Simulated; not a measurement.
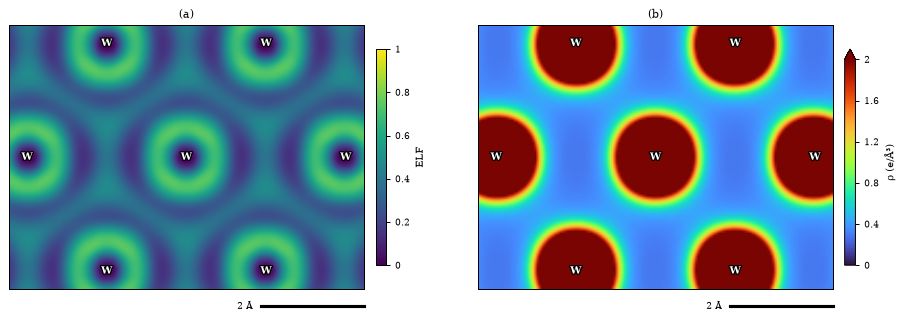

W. (a) ELF; (b) valence charge density (pseudo) on the (101) plane of the conventional cell.

Space group I4/mmm; computed pressure about 21 GPa in this cell.

Theory: Kohn-Sham DFT of a periodic cell, PBE, built-in PAW.

The density is the valence pseudo-density of a PAW calculation; it isn't the true density close to the nuclei.

```
W
1.0
     3.10140    0.00000    0.00000
     0.00000    3.10140    0.00000
     0.00000    0.00000    3.16469
W
2
Direct
  0.00000 0.00000 0.00000
  0.50000 0.50000 0.50000
```

Read the bonding off the picture.

The section cuts through W sites. W–W (2.70 Å): ρ at the midpoint is about 0.44 e/Å³; the ELF is about 0.35 at the midpoint. Between the atoms the lowest density in this plane is 0.29 e/Å³. The features right at W lie inside the PAW spheres, where the map follows smoothed inner orbitals and isn't to be read closely.

The PBE band structure behind this took 0.68 s of wall time on 2 threads of Intel Xeon 6975P-C (Granite Rapids), with a peak memory of 0.31 GiB. The host was shared with other jobs. The program was a development build.
